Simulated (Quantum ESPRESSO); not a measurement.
# AlN: heat capacity C_V against temperature, fitted and tested on a withheld row

System: AlN, 1 Al and 1 N in the cell, space group F-43m. Cell as run: a = 3.064, b = 3.064, c = 3.064 Å, angles 60.0, 60.0, 60.0°, 2 atoms. From the study “AlN (F-43m): interpolated phonons against the q mesh”.

Method: DFT LDA, scalar-relativistic, plane waves, PseudoDojo norm-conserving pseudopotentials (Quantum ESPRESSO 7.5). Settings shared by all rows: cutoff 84 Ry, 8×8×8 k-mesh, fixed occupations, 4×4×4 q-mesh, acoustic sum rule “simple”, DOS mesh 18×18×18. The two densest meshes still part, so the bands between solved points are not converged. Each mesh is exact only on its own points: even meshes hold the zone-boundary points at one half, odd ones interpolate them. These are harmonic frequencies at zero temperature: anharmonic shifts and linewidths and thermal expansion are left out. The structure comes from a database and need not be the phase that is stable at ambient conditions.

Harmonic thermodynamic functions per atom, summed over the density of states scaled to three modes an atom; melting is ignored.

Computed values, one withheld:

```tsv
temperature (K)	heat capacity C_V (J/mol-atom/K)
0	0.00
50	0.40
100	2.84
200	9.58
300	14.96
400	18.29
500	20.30
600	21.55
700	22.37
800	?
900	23.33
1000	23.62
```

Q: Choose a law, fit it, and give the withheld heat capacity C_V (temperature = 800 K).

**Law.** At high temperature the harmonic heat capacity approaches 3R as C_V = 3R (1 − Θ²/20T²), a straight line in 1/T², with Θ the second-moment Debye temperature. Only rows above 0.85 × 3R are used. In symbols, C_V = c0 + c1 (10⁴/T²), with heat capacity C_V in J/mol-atom/K.

**Fit.** Least squares on 4 rows: the means are 0.017633 for 10⁴/T² and 22.7175 for the value; the sums about the means are Sxx = 1.9684e-4 and Sxy = -0.0229357. So c1 = Sxy/Sxx = -116.521 and c0 = 22.7175 − c1 × 0.017633 = 24.7721.

```tsv
temperature (K)	10⁴/T²	computed	fit	computed − fit
600	0.027778	21.55	21.535	0.015
700	0.020408	22.37	22.394	-0.024
900	0.012346	23.33	23.334	-0.004
1000	0.01	23.62	23.607	0.013
```

The intercept, 24.77, stands against 3R = 24.94 J/(mol K). From the slope, Θ = √(−20 × 10⁴ c1 / c0) = 970 K. The 1/T⁴ term that the line leaves out flattens the slope, so this Θ is somewhat low.

**Prediction.** At temperature = 800 K, 10⁴/T² = 0.015625, so the law predicts 22.951 J/mol-atom/K. The computed value is 22.93 J/mol-atom/K, 0.021 below the prediction (0.1 % of it). The row lies between fitted rows, so this is an interpolation. The miss is 1.4 times the rms residual of the fit, 0.016.

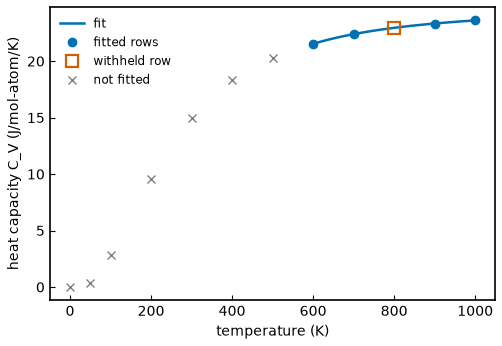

The rows, the fitted law and the withheld row.

Measured cost of this study's runs, whether or not they are used above (LDA, AlN, 2 atoms, k-mesh 8×8×8, cutoff 84 Ry), on shared hosts:

| program | run | q-mesh | hardware | wall time |
| --- | --- | --- | --- | --- |
| Quantum ESPRESSO's pw.x | SCF | – | 4 MPI ranks of Intel Xeon Platinum 8375C at 2.90GHz (Ice Lake) | 2.9 s |
| Quantum ESPRESSO's ph.x | phonons by linear response | 4×4×4 | 4 MPI ranks of Intel Xeon Platinum 8375C at 2.90GHz (Ice Lake) | 8.3 min |
| Quantum ESPRESSO's matdyn.x | phonon density of states | 4×4×4 | 1 thread of Intel Xeon Platinum 8375C at 2.90GHz (Ice Lake) | 12 s |

Each time is that of one step. Some steps read the files of earlier runs, which need not all be listed here.

[Host names and launcher messages were left out of these logs when they were recorded.]

[Logs are printed without paths, hosts, clocks, repeated set-up lines and the standing remarks that a program may print on its own settings, such as how far it seeks lower states.]

[Hosts, paths, dates, database ids (printed as entryN), source tags and the programs' standing remarks are cut or masked in the printed files.]
